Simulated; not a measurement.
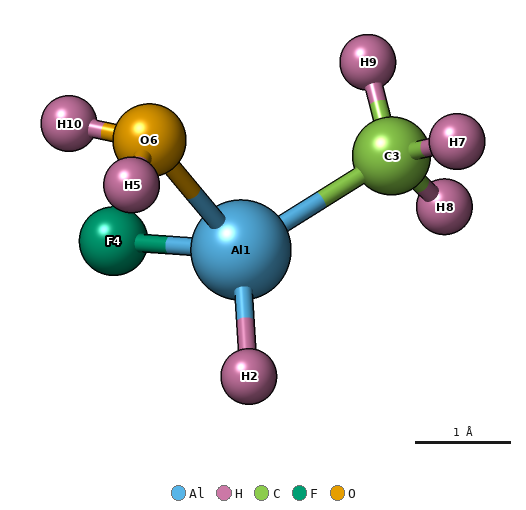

The starting structure (ball-and-stick view, seen at a tilt; atoms are numbered from 1 in the order of the input). Sticks mark near contacts. Bond lengths as drawn: Al–C 1.95 Å, Al–F 1.69 Å, Al–H 1.60 Å, Al–O 2.01 Å, C–H 1.09 Å and H–O 0.96 to 0.97 Å.

# CH$_{6}$AlFO: nudged elastic band

System: CH$_{6}$AlFO.
Method: RKS PBE0-D4/def2-SVP.

Figures and captions count atoms from 1; the log counts them from 0 in places.

## Input file
```yaml
crystal:
  periodic: [false, false, false]
  atoms:
    - {symbol: Al, position_ang: [-0.623693, 0.331132, -0.012543]}
    - {symbol: H, position_ang: [-0.902328, 1.896753, -0.158259]}
    - {symbol: C, position_ang: [0.376479, -0.416399, 1.481279]}
    - {symbol: F, position_ang: [-1.787494, -0.662937, -0.718975]}
    - {symbol: H, position_ang: [0.656949, 0.930755, -2.125685]}
    - {symbol: O, position_ang: [0.533074, 0.104139, -1.645672]}
    - {symbol: H, position_ang: [1.298769, 0.142479, 1.670082]}
    - {symbol: H, position_ang: [-0.207805, -0.384193, 2.406613]}
    - {symbol: H, position_ang: [0.650702, -1.461982, 1.311649]}
    - {symbol: H, position_ang: [0.005247, -0.479747, -2.208488]}
basis:
  gaussian: {orbitals: def2-SVP}
hamiltonian: {xc: pbe0, dispersion: d4}
neb:
  images: 5
  climbing: true
  max_iterations: 40
  initial_path: idpp
  final_atoms:
    - {symbol: Al, position_ang: [-0.303896, -0.428142, -0.404164]}
    - {symbol: H, position_ang: [-0.873842, 1.928339, -0.459741]}
    - {symbol: C, position_ang: [0.430686, -0.457660, 1.380672]}
    - {symbol: F, position_ang: [-1.942301, -0.486100, -0.646532]}
    - {symbol: H, position_ang: [-0.163921, 1.966031, -0.704640]}
    - {symbol: O, position_ang: [0.713829, -0.525909, -1.753275]}
    - {symbol: H, position_ang: [1.447607, -0.058262, 1.397007]}
    - {symbol: H, position_ang: [-0.180429, 0.122175, 2.076713]}
    - {symbol: H, position_ang: [0.476278, -1.480422, 1.766608]}
    - {symbol: H, position_ang: [0.395890, -0.580051, -2.652648]}
```

Hardware: 4 threads of Arm Neoverse V2, 23 GiB of memory available, shared host.

Run as:
```bash
dft run in.yaml --threads 4 --pin off --events-out ev --progress --plain --max-ram 9574MiB
```

## What the program printed
```
Functional definition: PBE0
  name "PBE0"
  cite "Adamo & Barone, J. Chem. Phys. 110, 6158 (1999) doi:10.1063/1.478522"
  cite "Perdew, Burke & Ernzerhof, Phys. Rev. Lett. 77, 3865 (1996) doi:10.1103/PhysRevLett.77.3865"
  parent pbe
  parameter a = 0.25
  parameter kappa = 0.804
  parameter beta = 0.06672455060314922
  exchange = (1 - a)*pbe_x(kappa = kappa, mu = beta*pi^2/3) + a*exact_x
  correlation = pbe_c(beta = beta)
935 factors; integrals over basis functions are off by at most 3.4e-4 eV
mean field evaluation 1: about -12474.4810 eV, gradient 6.4e1 eV
mean field evaluation 2: about -12470.2042 eV, gradient 7.9e1 eV
mean field evaluation 4: about -12482.5960 eV, gradient 2.8e0 eV
mean field evaluation 8: about -12482.6271 eV, gradient 1.7e-1 eV
mean field -12482.62712462 eV, -458.7280858011 hartree, gradient 2.4e-5 eV, S^2 0.000000; 0 other end points of the search recorded, 0 dependent functions left out
the calculation of the forces begins
reference -12482.62715373 eV, -458.7280868710 hartree; 21, 21 occupied and 69, 69 virtual orbitals, 935 factors
937 factors; integrals over basis functions are off by at most 4.0e-4 eV
mean field evaluation 16: about -12473.0143 eV, gradient 7.1e1 eV
mean field -12482.75863057 eV, -458.7329185559 hartree, gradient 2.0e-5 eV, S^2 0.000000; 0 other end points of the search recorded, 0 dependent functions left out
[... from here on the field's lines of each further geometry are left out, up to the last ...]
WARN: NEB end point (image 0): max|allowed force component| = 2.780e-1 eV/Å (the criterion of neb.relax_end_points is 1.000e-2). That is over neb.f_tol: it is no minimum, so the barrier can be far off. Relax it first
WARN: NEB end point (image 6): max|allowed force component| = 4.678e-1 eV/Å (the criterion of neb.relax_end_points is 1.000e-2). That is over neb.f_tol: it is no minimum, so the barrier can be far off. Relax it first
NEB iter   1: max|band force component| = 4.235e0 eV/Å  barrier→ = 3.4216 eV  barrier← = 3.5583 eV  Δτ_max = 0.2000 Å  (174 SCF iters)
NEB iter   2: max|band force component| = 4.523e0 eV/Å  barrier→ = 2.1379 eV  barrier← = 2.2746 eV  Δτ_max = 0.2000 Å  (142 SCF iters)
NEB iter   3: max|band force component| = 6.898e0 eV/Å  barrier→ = 1.1430 eV  barrier← = 1.2797 eV  Δτ_max = 0.1015 Å  (135 SCF iters)
NEB iter   4: max|band force component| = 1.350e0 eV/Å  barrier→ = 0.8273 eV  barrier← = 0.9640 eV  Δτ_max = 0.2000 Å  (135 SCF iters)
NEB iter   5: max|band force component| = 1.528e0 eV/Å  barrier→ = 0.7113 eV  barrier← = 0.8480 eV  Δτ_max = 0.0998 Å  (134 SCF iters)
NEB iter   6: max|band force component| = 9.171e-1 eV/Å  barrier→ = 0.4886 eV  barrier← = 0.6254 eV  CI = image 3  Δτ_max = 0.1696 Å  (134 SCF iters)
NEB iter   7: max|band force component| = 6.223e-1 eV/Å  barrier→ = 0.6951 eV  barrier← = 0.8318 eV  CI = image 3  Δτ_max = 0.0406 Å  (140 SCF iters)
NEB iter   8: max|band force component| = 2.919e-1 eV/Å  barrier→ = 0.6696 eV  barrier← = 0.8063 eV  CI = image 3  Δτ_max = 0.0376 Å  (138 SCF iters)
NEB iter   9: max|band force component| = 1.344e-1 eV/Å  barrier→ = 0.6682 eV  barrier← = 0.8049 eV  CI = image 3  Δτ_max = 0.0331 Å  (138 SCF iters)
NEB iter  10: max|band force component| = 1.090e-1 eV/Å  barrier→ = 0.6669 eV  barrier← = 0.8036 eV  CI = image 3  Δτ_max = 0.0330 Å  (119 SCF iters)
the calculation of the forces begins
reference -12482.77131934 eV, -458.7333848595 hartree; 21, 21 occupied and 69, 69 virtual orbitals, 937 factors
these checks for a lower state are left out or cut short: stability, starts, cluster_reference, orbital_swaps, neighbouring_geometries, increment
937 factors; integrals over basis functions are off by at most 3.9e-4 eV
mean field -12482.76537515 eV, -458.7331664145 hartree, gradient 1.2e-6 eV, S^2 0.000000; 0 other end points of the search recorded, 0 dependent functions left out
the calculation of the forces begins
reference -12482.76540469 eV, -458.7331674999 hartree; 21, 21 occupied and 69, 69 virtual orbitals, 937 factors
NEB iter  11: max|band force component| = 4.844e-2 eV/Å  barrier→ = 0.6650 eV  barrier← = 0.8017 eV  CI = image 3  CI's point: of a kind that is not told: the force calls were inconclusive, a negative curvature could not be distinguished from the path's own, the only one lies far off the path, or fixed occupations may fill a level only in part  Δτ_max = 0.0000 Å  (884 SCF iters)
```

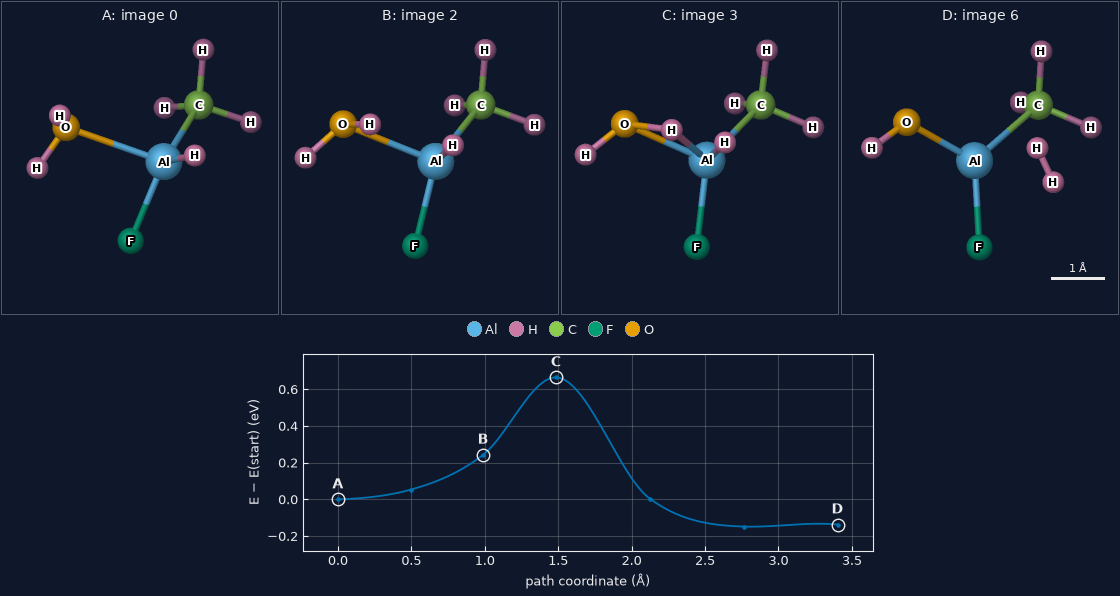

Images of the last band (counted from 0; ball-and-stick, seen at a tilt) above the energy along the path; the line is a cubic interpolation that uses the forces. The highest image is number 3, 0.665 eV above the start and 0.802 eV above the end (the climbing image); the end lies 0.137 eV below the start. The path is 3.40 Å long. The band converged in 11 iterations. The end points carry forces over 0.1 eV/Å, so they aren't fully relaxed minima and the barriers are approximate.

```
Total energy: -12482.08184871 eV, -458.7080472812 hartree
Atom 0 at    -0.469755    -0.060284    -0.175417 Å, force    -0.006320     0.008657     0.033565 eV/Å
Atom 1 at    -0.509939     1.636559    -0.711402 Å, force    -0.001560     0.014175    -0.010218 eV/Å
Atom 2 at     0.404008    -0.344865     1.521858 Å, force     0.002620    -0.011887     0.006170 eV/Å
Atom 3 at    -1.945260    -0.759513    -0.546361 Å, force    -0.009460    -0.008188    -0.011459 eV/Å
Atom 4 at     0.041475     1.109838    -1.440270 Å, force    -0.003647     0.011136     0.024379 eV/Å
Atom 5 at     0.547154     0.005476    -1.726499 Å, force    -0.004098    -0.001109    -0.043317 eV/Å
Atom 6 at     1.297025     0.288887     1.638459 Å, force     0.005019     0.003386    -0.004011 eV/Å
Atom 7 at    -0.277371    -0.125200     2.359463 Å, force     0.001863     0.002637     0.007475 eV/Å
Atom 8 at     0.723434    -1.395070     1.627777 Å, force    -0.003067    -0.001665     0.000087 eV/Å
Atom 9 at     0.189130    -0.355829    -2.547609 Å, force     0.018649    -0.017141    -0.002671 eV/Å
Dipole moment:     0.251532     0.048449    -0.234427 e Å
```

## The last band as extended XYZ (Å, eV, eV/Å)
```
10
Properties=species:S:1:pos:R:3:forces:R:3 image=0 energy=-12482.74678
Al   -0.6237    0.3311   -0.0125    0.2083   0.1829   0.2548
H    -0.9023    1.8968   -0.1583   -0.0141   0.0488  -0.0339
C     0.3765   -0.4164    1.4813   -0.1137   0.1019  -0.2071
F    -1.7875   -0.6629   -0.7190   -0.2321  -0.2061  -0.2150
H     0.6569    0.9308   -2.1257   -0.0019   0.1018  -0.1312
O     0.5331    0.1041   -1.6457    0.0980  -0.0446   0.1910
H     1.2988    0.1425    1.6701    0.2429   0.1428   0.0580
H    -0.2078   -0.3842    2.4066   -0.1559   0.0128   0.2399
H     0.6507   -1.4620    1.3116    0.0693  -0.2780  -0.0515
H     0.0052   -0.4797   -2.2085   -0.1009  -0.0623  -0.1051
10
Properties=species:S:1:pos:R:3:forces:R:3 image=1 energy=-12482.69366
Al   -0.5962    0.2144   -0.0383   -0.0196   0.0421   0.0127
H    -0.7804    1.7901   -0.3042   -0.0864   0.0434   0.0846
C     0.3835   -0.4230    1.5182    0.0026   0.0013  -0.0046
F    -1.8302   -0.7473   -0.6841    0.0507  -0.0013  -0.0300
H     0.4497    1.0492   -1.9657    0.0859  -0.0046  -0.1339
O     0.5428    0.1193   -1.7054   -0.0086   0.0045   0.0228
H     1.3079    0.1593    1.6711    0.0053  -0.0144   0.0055
H    -0.2335   -0.2763    2.4217    0.0121  -0.0142   0.0153
H     0.6569   -1.4897    1.4830   -0.0154  -0.0018  -0.0306
H     0.0994   -0.3960   -2.3963   -0.0266  -0.0549   0.0583
10
Properties=species:S:1:pos:R:3:forces:R:3 image=2 energy=-12482.50325
Al   -0.5641    0.0983   -0.0797   -0.1103   0.1861   0.1123
H    -0.6418    1.6833   -0.4944   -0.1883   0.0456   0.2330
C     0.3955   -0.4009    1.5262    0.0074  -0.0195   0.0135
F    -1.9021   -0.7774   -0.6074    0.0616  -0.0524  -0.0440
H     0.2495    1.0450   -1.7076    0.2821  -0.1802  -0.3912
O     0.5554    0.0979   -1.7348   -0.0432   0.1120  -0.0049
H     1.2933    0.2258    1.6570    0.0000  -0.0197   0.0108
H    -0.2595   -0.2106    2.3933    0.0278  -0.0211   0.0487
H     0.7049   -1.4564    1.5733   -0.0139  -0.0237  -0.0157
H     0.1689   -0.3051   -2.5260   -0.0233  -0.0272   0.0374
10
Properties=species:S:1:pos:R:3:forces:R:3 image=3 energy=-12482.08182
Al   -0.4698   -0.0603   -0.1754   -0.0063   0.0087   0.0336
H    -0.5099    1.6366   -0.7114   -0.0016   0.0142  -0.0102
C     0.4040   -0.3449    1.5219    0.0026  -0.0119   0.0062
F    -1.9453   -0.7595   -0.5464   -0.0095  -0.0082  -0.0115
H     0.0415    1.1098   -1.4403   -0.0036   0.0111   0.0244
O     0.5472    0.0055   -1.7265   -0.0041  -0.0011  -0.0433
H     1.2970    0.2889    1.6385    0.0050   0.0034  -0.0040
H    -0.2774   -0.1252    2.3595    0.0019   0.0026   0.0075
H     0.7234   -1.3951    1.6278   -0.0031  -0.0017   0.0001
H     0.1891   -0.3558   -2.5476    0.0186  -0.0171  -0.0027
10
Properties=species:S:1:pos:R:3:forces:R:3 image=4 energy=-12482.74212
Al   -0.3621   -0.3056   -0.2777    0.1265  -0.2351  -0.1007
H    -0.5816    1.7817   -0.7344   -0.0453   0.1778   0.0216
C     0.4228   -0.3125    1.4893    0.0009  -0.0088  -0.0389
F    -1.9680   -0.7158   -0.5005   -0.0233   0.0726   0.0196
H    -0.1317    1.4247   -1.2638   -0.1589   0.3468   0.1919
O     0.6119   -0.3242   -1.7032    0.0490  -0.3068   0.0215
H     1.2992    0.3466    1.5870   -0.0019   0.0104  -0.0422
H    -0.2839   -0.0749    2.2999   -0.0266   0.0201  -0.0745
H     0.7772   -1.3435    1.6679    0.0193   0.0153   0.0337
H     0.2161   -0.4764   -2.5645    0.0602  -0.0924  -0.0321
10
Properties=species:S:1:pos:R:3:forces:R:3 image=5 energy=-12482.89466
Al   -0.3214   -0.4447   -0.3466    0.0165   0.0024   0.0050
H    -0.7671    1.8476   -0.4720   -0.0161   0.0040   0.0126
C     0.4564   -0.3208    1.4162   -0.0055  -0.0028  -0.0056
F    -1.9597   -0.7168   -0.5392   -0.0102  -0.0014  -0.0043
H    -0.2625    1.7098   -1.0310    0.0066   0.0134   0.0094
O     0.6590   -0.5032   -1.7400   -0.0131  -0.0091  -0.0021
H     1.3112    0.3734    1.4338    0.0040  -0.0001  -0.0076
H    -0.2754    0.0077    2.1708    0.0020   0.0068  -0.0106
H     0.8338   -1.3064    1.7353    0.0011  -0.0030   0.0082
H     0.3256   -0.6467   -2.6273    0.0147  -0.0102  -0.0051
10
Properties=species:S:1:pos:R:3:forces:R:3 image=6 energy=-12482.88349
Al   -0.2607   -0.4731   -0.3837    0.3429   0.0954   0.2985
H    -1.1179    1.7935   -0.4768   -0.3939  -0.1041   0.1639
C     0.5244   -0.3631    1.3764   -0.1260   0.0148  -0.2691
F    -1.8859   -0.7378   -0.5708   -0.4678  -0.0562  -0.0711
H    -0.4256    1.9109   -0.7456    0.4037   0.0381  -0.1462
O     0.7210   -0.4830   -1.7627    0.1354   0.0193  -0.0525
H     1.4844    0.1580    1.3499    0.2581   0.1418  -0.0105
H    -0.1326    0.1567    2.0780   -0.1768   0.1418   0.1931
H     0.7070   -1.3615    1.7849    0.0400  -0.2683   0.0930
H     0.3857   -0.6005   -2.6496   -0.0156  -0.0226  -0.1991
```

## Key numbers

| quantity | value |
| --- | --- |
| outcome | converged |
| highest image above the start | 0.665 eV |
| highest image above the end | 0.802 eV |
| dipole moment (one image of the band) | 1.67 D |
| wall time | 73 s (CPU time 4.4 min) |
| peak memory | 0.45 GiB |
